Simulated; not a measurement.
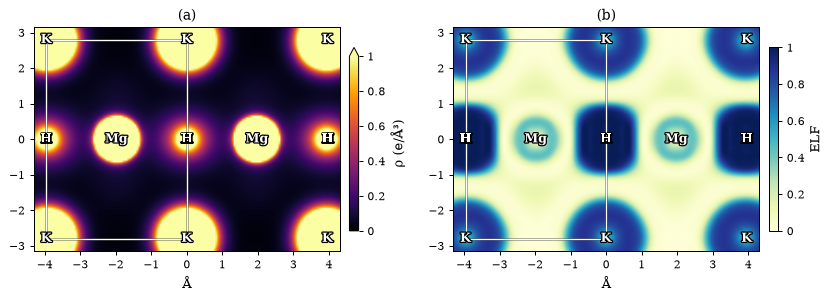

Figure 1: KMgH3. (a) valence pseudo-density; (b) ELF on the (11̄0) plane of the conventional cell.

Space group Pm-3m; changed on purpose from its base cell (mode 4 frozen in at +0.000 Å, equal normal strain along x, y and z -0.0167).

These are results of DFT PBE, scalar-relativistic, plane waves, PAW, not measurements.

Core electrons are frozen (PAW), and the valence fields are smoothed inside the atomic spheres.

Read the bonding off the picture.

Answer. Atoms in the plane: K, Mg and H. Mg–H (1.98 Å): ρ at the midpoint is about 0.19 e/Å³; the ELF climbs to about 1 towards the hydrogen: an ionic contact to a hydride ion. K–H (2.80 Å): ρ is about 0.08 e/Å³ halfway; the ELF climbs to about 1 towards the hydrogen (an ionic contact to a hydride ion). Between the atoms the lowest density in this plane is 0.02 e/Å³. The features right at K lie inside the PAW spheres, where the map follows smoothed inner orbitals and isn't to be read closely.

Does the calculation make it a metal, or give it a gap?

Answer. It is gapped, with a Kohn–Sham gap of 2.6 eV on the k-point mesh, an upper bound to the gap of this method.

Run time: the PBE single point behind this (5 atoms in its input) took 6.5 s of wall time on one thread of Arm Neoverse N1, with a peak memory of 0.33 GiB. Command: `dft run input.yaml --threads 1 --pin off --max-ram 2048MiB --backend cpu --events-out ev --progress --plain --runs-dir out`. The host was shared, and the program was a development build.
